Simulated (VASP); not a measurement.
## LaNi2As2: pressure against volume, fitted and tested on a withheld row

System: LaNi2As2, 1 La, 2 Ni and 2 As in the cell, space group I4/mmm. From the study “LaNi2As2: structure and properties in VASP”.

Method: PBEsol, DFT+U (Ni d 4 eV), zero-moment start; plane waves and PAW (La, Ni, As) (VASP 6.6.1). Settings shared by all rows: PAW datasets (La, Ni, As), PAW release PBE 64, 8×8×8 k-mesh, ENCUT 400 eV, ISMEAR 1, SIGMA 0.2 eV. Spin-orbit coupling is left out, and with elements this heavy it would split and shift bands near the Fermi level. With an odd electron count and no spin the cell is a metal by construction. Modes at Γ alone can't show that the crystal is stable at other wave vectors. No search among competing phases was made, and a listed structure need not be the one stable at ambient conditions. All values are for a static lattice at zero temperature.

Each row is one run; the cell is scaled evenly and the fractional positions agree within 0.0002.

The table, with one value held back:

```
volume (Å³/atom)  pressure (GPa)
          15.334            9.62
           15.66            6.03
          15.987               ?
          16.313            0.01
          16.639           -2.53
          16.965           -4.80
          17.292           -6.82
```

Choose a law, fit it, and give the withheld pressure (volume = 15.987 Å³/atom).

**Law.** The bulk modulus is B = −dP/d ln V, and it changes with volume, so the pressure is fitted as a parabola in u = ln(V/16.313). In symbols, P = c0 + c1 u + c2 u², with pressure in GPa.

**Fit.** Least squares on 6 rows gives c0 = 0.0085279, c1 = -135.36 and c2 = 316.329.

```
volume (Å³/atom)          u  computed     fit  computed − fit
          15.334   -0.06189      9.62   9.598           0.022
           15.66  -0.040853      6.03   6.066          -0.036
          16.313          0      0.01   0.009           0.001
          16.639   0.019787     -2.53  -2.546           0.016
          16.965    0.03919     -4.80  -4.810           0.010
          17.292   0.058282     -6.82  -6.806          -0.014
```

At V = 16.313, where u = 0, the slope gives B = −dP/d ln V = 135 GPa. The fit crosses zero pressure at u = 6.3e-5, V = 16.31 Å³/atom.

Shape and fractional positions are held, so this modulus can lie above that of a cell free to relax.

**Prediction.** At volume = 15.987 Å³/atom, u = -0.020186, so the law predicts 2.870 GPa. The computed value is 2.85 GPa, 0.020 below the prediction (0.7 % of it). The row lies between fitted rows, so this is an interpolation. The miss is about equal to the rms residual of the fit, 0.020.

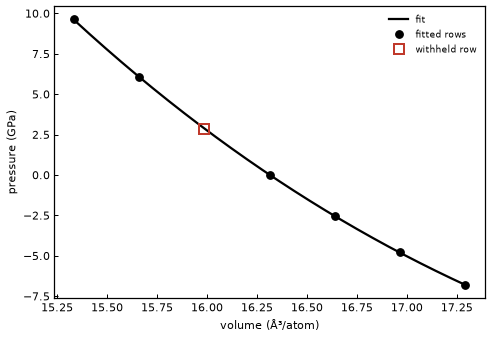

The rows, the fitted law and the withheld row.

Measured cost of this study's runs, whether or not they are used above (VASP, SCF, PBEsol+U, spin-polarised, LaNi2As2, 5 atoms, k-mesh 8×8×8, cutoff 400 eV): 7 runs, 63 to 91 s each, on 8 MPI ranks of Intel Xeon Platinum 8259CL at 2.50GHz (Skylake/Cascade Lake), shared host.

[Lines on the potential files, build, host, timing and source positions are cut from VASP's logs without a mark.]

[Logs are printed without paths, hosts, clocks, repeated set-up lines and the standing remarks that a program may print on its own settings, such as how far it seeks lower states.]

[Hosts, paths, dates, database ids (printed as entryN), source tags and the programs' standing remarks are cut or masked in the printed files.]

[A measured line is paired with the nearest computed mode of its activity, which favours agreement.]

[In band tables of VASP the shares of atoms and orbitals are scaled to a sum of 1 inside the atoms' spheres.]
